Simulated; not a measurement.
## LiLa₁₂O₁₈ (charge +1): single-point calculation (part 1 of 2)

System: LiLa₁₂O₁₈ (defect cell, 31 atoms in the cell, total charge +1).
Method: DFT, PBE, plane waves, PAW, spin-polarised.

The structure derives from an entry of the Crystallography Open Database. Figures and captions count atoms from 1; the log counts them from 0 in places.

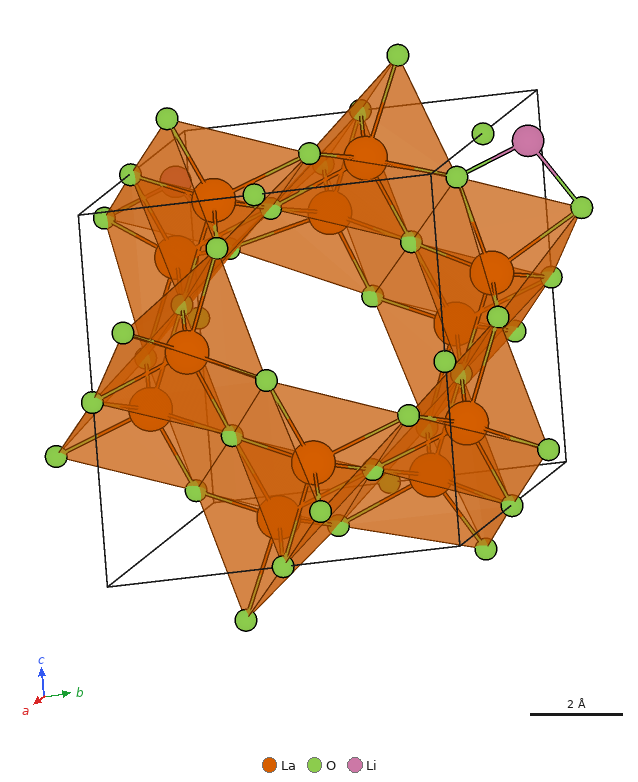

*The structure (polyhedral view of the cell of the calculation, seen slightly off an axis; polyhedra are completed across the faces of the cell).*

The input
```yaml
crystal:
  lattice:
    - [-6.3714838384, 4.7e-09, -6.5735157773]
    - [3.1857419233, 5.5178668615, -6.5735157773]
    - [3.1857419152, -5.5178668662, -6.5735157773]
  atoms:
    - { symbol: La, position: [0.7488910489, 0.0807222825, 0.4121140891] }
    - { symbol: La, position: [0.5823226612, 0.9136811036, 0.2455640981] }
    - { symbol: La, position: [0.4108898588, 0.7475057086, 0.0850800083] }
    - { symbol: La, position: [0.2426175246, 0.5797669355, 0.9175458481] }
    - { symbol: La, position: [0.0769216414, 0.4146498251, 0.7518255045] }
    - { symbol: La, position: [0.909377267, 0.2468958715, 0.5835651347] }
    - { symbol: La, position: [0.420658562, 0.0829735977, 0.7456690101] }
    - { symbol: La, position: [0.2487823707, 0.91143204, 0.5738268659] }
    - { symbol: La, position: [0.0778018055, 0.7445582326, 0.4164044945] }
    - { symbol: La, position: [0.9114863034, 0.5784098967, 0.2505731461] }
    - { symbol: La, position: [0.7438859229, 0.4160042027, 0.0829696123] }
    - { symbol: La, position: [0.5780500696, 0.2498511056, 0.9166651184] }
    - { symbol: O, position: [0.4934754444, 0.9971546841, 0.5010353968] }
    - { symbol: O, position: [0.3297875045, 0.8291017846, 0.3298564581] }
    - { symbol: O, position: [0.1586936065, 0.6665096087, 0.1657341469], spin: 0.077 }
    - { symbol: O, position: [-0.0045322988, 0.4972065412, -0.0010148006], spin: 0.077 }
    - { symbol: O, position: [0.8287735097, 0.327801359, 0.8358034344], spin: 0.077 }
    - { symbol: O, position: [0.6645983231, 0.1653106364, 0.6646673781], spin: 0.077 }
    - { symbol: O, position: [0.2942712645, 0.8485314269, 0.8486119746], spin: 0.077 }
    - { symbol: O, position: [0.1647781547, 0.6652581531, 0.6656549436], spin: 0.077 }
    - { symbol: O, position: [0.9991443552, 0.4920995889, 0.5009660661] }
    - { symbol: O, position: [0.828337567, 0.3296776407, 0.3317936943] }
    - { symbol: O, position: [0.6632058188, 0.1637855842, 0.1646857977], spin: 0.077 }
    - { symbol: O, position: [0.4981473968, -0.003713436, -0.0048375879], spin: 0.077 }
    - { symbol: O, position: [0.3287802506, 0.3291431194, 0.8296914216] }
    - { symbol: O, position: [0.1459011189, 0.1459151014, 0.7000922614], spin: 0.077 }
    - { symbol: O, position: [-0.0007035687, -0.0018600856, 0.4963034429], spin: 0.077 }
    - { symbol: O, position: [0.8298065743, 0.8306532799, 0.331178542], spin: 0.077 }
    - { symbol: O, position: [0.662674152, 0.6647378028, 0.1660985862], spin: 0.077 }
    - { symbol: O, position: [0.4935321745, 0.5023406095, 0.9952481676] }
    - { symbol: Li, position: [1.1070745881, 0.9972802357, 0.8873603773], spin: 0.077 }
  host:
    lattice:
      - [6.3714838384, -4.7e-09, 0.0]
      - [-3.1857419152, 5.5178668662, 0.0]
      - [0.0, 0.0, 3.2867578887]
    atoms:
      - { symbol: La, position: [0.3333333333, 0.6666666667, 0.4999830027] }
      - { symbol: La, position: [0.6666666667, 0.3333333333, 0.5000169973] }
      - { symbol: O, position: [0.4999767159, 0.4999767159, 0.0] }
      - { symbol: O, position: [0.5000232841, 0.0, 0.0] }
      - { symbol: O, position: [0.0, 0.5000232841, 0.0] }
basis:
  ecutwfc: "550 eV"
  xc_grid: 2
kpoints:
  mp_grid: { grid: [2, 2, 2], shift: [0.5, 0.5, 0.5] }
hamiltonian:
  xc: pbe
scf:
  occupations: { method: gaussian, width: 0.02 }
  lower_state_search: "off"
output:
  forces: true
  eigenvalues: true
magnetization:
  spin_polarized: true
total_charge: 1
```

Machine: 8 threads of Arm Neoverse V1, 24 GiB of memory available, shared host.

Command:
```bash
dft run input.yaml --threads 8 --pin off --max-ram 14336MiB --backend cpu --events-out ev --progress --plain --runs-dir out
```

What the program printed
```
Engine: dft, aarch64-unknown-linux-gnu
Pseudopotentials: kind: paw
Pseudopotential: La, paw, valence charge 11, recommended cutoff 420 eV (normal), La.paw
Pseudopotential: O, paw, valence charge 6, recommended cutoff 420 eV (normal), O.paw
Pseudopotential: Li, paw, valence charge 3, recommended cutoff 420 eV (normal), Li.paw
Functional definition: PBE
  parameter kappa = 0.804
  parameter beta = 0.06672455060314922
  exchange = pbe_x(kappa = kappa, mu = beta*pi^2/3)
  correlation = pbe_c(beta = beta)
Crystal: 31 atoms, lattice volume = 693.315 Å³
Basis set: ecut = 550 eV, 20323 PW (Γ), exchange–correlation on 144×144×144 points (8 copies of the dense FFT grid, shifted against one another)
Bands: 153, of which v1, the nominal top of the filled ones, is band 121 counted from 1 (120 counted from 0)
Symmetry: 1 space group operations
Space group: P1 (ITA 1), of the structure as read, at distance tolerance 8.9e-5 Å
Magnetic group: BNS 1.1 (UNI 1), of the structure as read, at distance tolerance 8.9e-5 Å
k-points: 4 of 8 (time reversal used)
Non-local potential: La, projectors of the file, l = 0: 3, l = 1: 2, l = 2: 2, l = 3: 3
Non-local potential: O, projectors of the file, l = 0: 2, l = 1: 2, l = 2: 1
Non-local potential: Li, projectors of the file, l = 0: 3, l = 1: 2, l = 2: 1
PAW form: soft (Blöchl's): semilocal exchange-correlation on the pseudo side does not see the compensation charge
PAW one-centre angular grid: La, 590 points (default); XC on 64 Gauss nodes
PAW one-centre angular grid: O, 110 points (default); XC on 64 Gauss nodes
PAW one-centre angular grid: Li, 110 points (default); XC on 64 Gauss nodes
Initial density: superposition of atomic densities (chi_scale 0.1, normalization cell, long waves kept (reshape's long-wave potential 0.01 eV rms))
Starting moments: Σ|m| = 1.001 μB on 13 of 31 sites
Initial wavefunctions: pseudopotential atomic-orbital guess
Functional: x = pbe(κ = 0.804, μ = 0.2195149727645171), c = pbe(β = 0.06672455060314922)
SCF iter   1: F=—  HF=-85487.922081 eV  |F-HF|=—  |Δ(HF+E_count)|=         —  Δρ=2.31e-2 (↑2.31e-2 ↓2.20e-2)  dr2=2.64e1  dr2_m=4.96e-2  M=0.000 μB ∫|m|=0.331 μB  β_m=0.30  ethr=3.10e-3  ⟨swp⟩=5.2  Hψ=5050  notcnv=0
preconditioner: auto → Resta (q_TF=auto, 2.289 Å⁻¹)  ε∞=4.4  [insulator: Δε(μ)=1.530 eV  Ē_g=11.231 eV  σ=0.020 eV  W_gap=1.00  n_scr=142 (ndim 8)  ℏωp=20.7 eV  f_vac=0.082  D(μ)=0.00/eV (n_scr^D=0)  ε∞_Penn≈4.4]
spin=Collinear: Resta preconditioning applied to the charge; magnetization (m = ρ↑ − ρ↓) channel mixes plain (no charge-response kernel on spin).
SCF iter   2: F=—  HF=-85484.084397 eV  |F-HF|=—  |Δ(HF+E_count)|=    3.84e0  Δρ=1.41e-2 (↑1.37e-2 ↓1.41e-2)  dr2=1.44e1  dr2_m=2.88e-2  M=0.000 μB ∫|m|=0.241 μB  β_m=0.30  ethr=3.10e-3  ⟨swp⟩=4.8  Hψ=1971  notcnv=0  defer=210
SCF iter   3: F=—  HF=-85480.600091 eV  |F-HF|=—  |Δ(HF+E_count)|=    3.48e0  Δρ=7.56e-3 (↑7.18e-3 ↓7.56e-3)  dr2=5.07e0  dr2_m=1.64e-2  M=0.000 μB ∫|m|=0.186 μB  β_m=0.30  ethr=3.10e-3  ⟨swp⟩=8.5  Hψ=2184  notcnv=0  defer=210
SCF iter   4: F=—  HF=-85478.930039 eV  |F-HF|=—  |Δ(HF+E_count)|=    1.67e0  Δρ=4.64e-3 (↑4.64e-3 ↓4.16e-3)  dr2=8.64e-1  dr2_m=9.24e-3  M=0.000 μB ∫|m|=0.147 μB  β_m=0.30  ethr=2.10e-3  ⟨swp⟩=13.1  Hψ=3659  notcnv=0  defer=214
SCF iter   5: F=—  HF=-85478.931277 eV  |F-HF|=—  |Δ(HF+E_count)|=   1.24e-3  Δρ=2.70e-3 (↑2.19e-3 ↓2.70e-3)  dr2=1.66e-1  dr2_m=5.25e-3  M=0.000 μB ∫|m|=0.118 μB  β_m=0.30  ethr=3.57e-4  ⟨swp⟩=9.8  Hψ=2726  notcnv=0  defer=214
SCF iter   6: F=—  HF=-85479.013969 eV  |F-HF|=—  |Δ(HF+E_count)|=   8.27e-2  Δρ=1.74e-3 (↑1.48e-3 ↓1.74e-3)  dr2=5.82e-2  dr2_m=3.02e-3  M=0.000 μB ∫|m|=0.097 μB  β_m=0.30  ethr=6.88e-5  ⟨swp⟩=10.5  Hψ=2365  notcnv=0  defer=213
SCF iter   7: F=—  HF=-85479.119178 eV  |F-HF|=—  |Δ(HF+E_count)|=   1.05e-1  Δρ=1.10e-3 (↑1.10e-3 ↓6.84e-4)  dr2=1.45e-2  dr2_m=1.79e-3  M=0.000 μB ∫|m|=0.076 μB  β_m=0.30  ethr=2.41e-5  ⟨swp⟩=9.4  Hψ=2222  notcnv=0  defer=216
SCF iter   8: F=—  HF=-85479.128793 eV  |F-HF|=—  |Δ(HF+E_count)|=   9.61e-3  Δρ=5.14e-4 (↑5.14e-4 ↓4.72e-4)  dr2=1.36e-3  dr2_m=1.08e-3  M=0.000 μB ∫|m|=0.059 μB  β_m=0.30  ethr=5.99e-6  ⟨swp⟩=6.6  Hψ=1861  notcnv=0  defer=215
Mixer restart at iter 8: flushing history
spin-set hold released at iteration 8 (site moments contracting): the magnetisation degrees of freedom join the quasi-Newton model from the next iteration; the mixer history was flushed
SCF iter   9: F=—  HF=-85479.132213 eV  |F-HF|=—  |Δ(HF+E_count)|=   3.42e-3  Δρ=3.91e-4 (↑3.91e-4 ↓3.63e-4)  dr2=8.67e-4  dr2_m=6.39e-4  M=0.000 μB ∫|m|=0.048 μB  β_m=0.65  ethr=5.62e-7  ⟨swp⟩=2.8  Hψ=1675  notcnv=0  defer=210
SCF iter  10: F=—  HF=-85479.139110 eV  |F-HF|=—  |Δ(HF+E_count)|=   6.90e-3  Δρ=5.17e-5 (↑5.17e-5 ↓4.16e-5)  dr2=6.00e-5  dr2_m=6.21e-6  M=0.000 μB ∫|m|=0.008 μB  β_m=0.82  ethr=3.58e-7  ⟨swp⟩=7.0  Hψ=2206  notcnv=0  defer=211
SCF iter  11: F=—  HF=-85479.139959 eV  |F-HF|=—  |Δ(HF+E_count)|=   8.49e-4  Δρ=5.65e-5 (↑4.60e-5 ↓5.65e-5)  dr2=6.76e-5  dr2_m=5.55e-7  M=0.000 μB ∫|m|=0.002 μB  β_m=0.69  ethr=2.48e-8  ⟨swp⟩=3.2  Hψ=2322  notcnv=0  defer=210
SCF iter  12: F=—  HF=-85479.139968 eV  |F-HF|=—  |Δ(HF+E_count)|=   8.92e-6  Δρ=9.67e-6 (↑8.96e-6 ↓9.67e-6)  dr2=3.02e-6  dr2_m=2.53e-8  M=0.000 μB ∫|m|=0.000 μB  β_m=0.67  ethr=2.48e-8  ⟨swp⟩=2.6  Hψ=1676  notcnv=0  defer=210
SCF iter  13: F=—  HF=-85479.139972 eV  |F-HF|=—  |Δ(HF+E_count)|=   3.49e-6  Δρ=4.07e-6 (↑4.07e-6 ↓3.42e-6)  dr2=5.85e-7  dr2_m=3.24e-8  M=0.000 μB ∫|m|=0.000 μB  β_m=0.84  ethr=1.25e-9  ⟨swp⟩=2.5  Hψ=1938  notcnv=0  defer=210
SCF iter  14: F=—  HF=-85479.139972 eV  |F-HF|=—  |Δ(HF+E_count)|=   7.37e-7  Δρ=3.43e-6 (↑2.72e-6 ↓3.43e-6)  dr2=2.68e-7  dr2_m=2.72e-9  M=0.000 μB ∫|m|=0.000 μB  β_m=0.74  ethr=2.42e-10  ⟨swp⟩=2.5  Hψ=1701  notcnv=0  defer=210
iter 15 did not close the SCF: its close was put off for a magnetic moment that had not settled (scf_convergence_deferred on its scf_iter line)
SCF iter  15: F=-85479.139972 eV  HF=-85479.139972 eV  |F-HF|=2.81e-8  |Δ(HF+E_count)|=   6.25e-8  Δρ=1.28e-6 (↑1.28e-6 ↓1.00e-6)  dr2=5.34e-8  dr2_m=8.16e-10  M=0.000 μB ∫|m|=0.000 μB  β_m=0.77  ethr=4.13e-11  ⟨swp⟩=30.1  Hψ=10778  notcnv=0
SCF iter  16: F=-85479.139972 eV  HF=-85479.139972 eV  |F-HF|=2.62e-10  |Δ(HF+E_count)|=   5.12e-9  Δρ=2.70e-7 (↑2.70e-7 ↓2.54e-7)  dr2=3.67e-9  dr2_m=2.49e-11  M=0.000 μB ∫|m|=0.000 μB  ethr=2.21e-11  ⟨swp⟩=2.0  Hψ=3455  notcnv=0
WARN: the starting moments were not kept: the SCF closed with an absolute magnetisation of 1.3e-5 μB, where they sum to 1.001 μB in size (13 sites). That is at most 0.1 of that sum. Measured as dr2_m measures the in/out step, that magnetisation stands 7.5e-12 eV from none, at or under the dr2_threshold of 1.0e-7 eV: it is no larger than a step whose dr2_m would equal this threshold. The system may hold no moment; this SCF shows only that its start led to no more than that. To try another start: raise the starting moments (crystal.atoms[].spin, magnetization.per_species, magnetization.initial_magnetization, or on a non-collinear deck that types none of these the spinor_matrix: blocks that start its atoms; where the total moment is fixed, keep their sum and leave initial_magnetization as it is; typed ones take the place of any that the run laid by itself, positive ones on a crystal's lanthanoids without a Hubbard term where scf.initial_density.shell_occupations: [] is typed) or, if the notice of its spin-set hold's release reads "site moments contracting" or "site moments show no strong build", lengthen the hold (scf.mixing.spin_hold: { on: { confirm: 4 } }). Each may lead to a state that holds a moment. A second SCF, from the converged charge density, with the starting moments and any scf.initial_density.shell_occupations laid on it anew, would have followed, and was not run: the deck does not ask for one (magnetization.retry_lost_moments is false, the default). To let it run, set magnetization.retry_lost_moments: true and run the deck again, where that key's refused combinations let it; where memory then withholds it, that run's warning says so.
SCF 1 converged in 16 iterations: F = -85479.139972 eV  dr2 = 3.67e-9
  greatest PAW one-centre occupation: 1.000 electrons in one spin orbital (limit 2), on the Li atom at site 30 (counted from 0), in its partial waves of l = 0
```

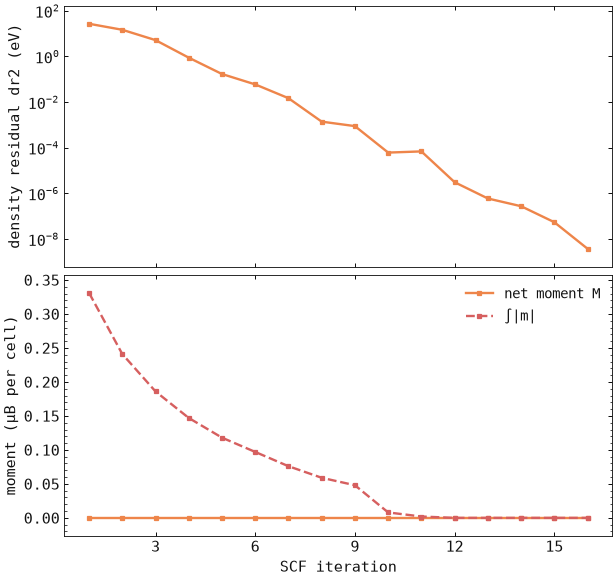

*Convergence of the self-consistent field: density residual dr2 and magnetic moment against the SCF iteration.*

The residual falls almost steadily, with no more than small rises. The net moment stays at 0.0 μB per cell, and ∫|m| falls to zero.

```
SCF converged after 16 iterations
Magnetization: 0.0000 μB (121.0000 up, 121.0000 down)
Absolute magnetization: 0.0000 μB (∫|ρ↑−ρ↓|, with the PAW one-centre terms)
Spin contamination: 0.0000 ħ² per cell (⟨S²⟩ above its minimum at these occupations)
Per-site moments (μB) at R_I (Å): [(6.465970324422699e-8, 1.0071667692537027), (6.377310162496306e-8, 1.0071539142797934), (4.98063858086271e-8, 0.9962397920787086), (5.226498732807399e-8, 1.0062667451886766), (5.245486553755863e-8, 1.0062928993912912), (4.715630492548854e-8, 0.9962289432504433), (4.004065335774094e-8, 0.9946636921774823), (4.364389589352538e-8, 0.9947582835770262), (6.498874892737284e-8, 1.0106654808008348), (6.192820189328274e-8, 1.0129131804870304), (6.179849416140765e-8, 1.012883198944141), (6.265983351173474e-8, 1.0106838088475942), (-1.9842704340527094e-7, 1.0050503520530027), (-1.7271891026418112e-7, 0.9947582835770262), (-4.178093355137117e-7, 1.0106654808008348), (-4.0962309898660174e-7, 1.0062667451886766), (-4.3029528225822204e-7, 1.0106838088475942), (-3.6090022828330106e-7, 0.9946636921774823), (-3.6721462306593316e-7, 0.7796851014617708), (-4.4456159103870115e-7, 1.0049401045048731), (-1.905676260996469e-7, 1.011374695867042), (-1.8358936475551873e-7, 1.0071667692537027), (-4.2365557385524637e-7, 1.0127547856900498), (-4.709727023472779e-7, 1.0050729446799038), (-1.8007371362396763e-7, 1.0049586998100821), (-3.477859686150032e-7, 0.7796778429096264), (-4.701038923299041e-7, 1.0051058722974329), (-4.394944129291763e-7, 1.01282298470437), (-3.80438118862322e-7, 1.0071539142797934), (-1.8882638807202652e-7, 1.011441870013419), (4.0932812160991866e-8, 0.7796778429096264)]
Free energy (F): -85479.139972 eV
Harris-Foulkes:  -85479.139972 eV  (|F-HF|=2.62e-10)
Internal energy: -85479.139972 eV  (E = F + TS)
E sigma→0 (E₀):  -85479.139972 eV
Fermi energy:    6.730869 eV
--- Per-component energies (eV) ---
  E_band       = -1143.244480
  E_kinetic    = 5473.145114
  E_local      = -16815.133147  (includes V_loc(G=0)·N_el)
  E_nonlocal   = 1985.587398
  E_hartree    = 6561.779203
  E_xc         = -3018.735693
  E_vxc        = -3488.107970  (∫ρ·V_xc dr)
  E_paw        = -67866.004102  (= ΣΔE_a)
  E_vpaw       = -1422.298144  (= ΣTr[D̂ρ^β])
  E_aug_tail   = 0.010994  (compensation charges beyond the density's cutoff)
  E_ewald      = -11799.789740
  E_smearing   = -0.000000  (= −TS)
  E_closure    = 0.000000  (closes the sum)
  E_deformation_potential = 14.818255  (in the stress; not in F)
  Σ components = -85479.139972   (vs F -85479.139972, Δ=0.00e0)
```

Timing: the run behind this (31 atoms in its input) took 68 s on 8 threads of Arm Neoverse V1. The machine was shared, so the time is rough. The program was a development build.
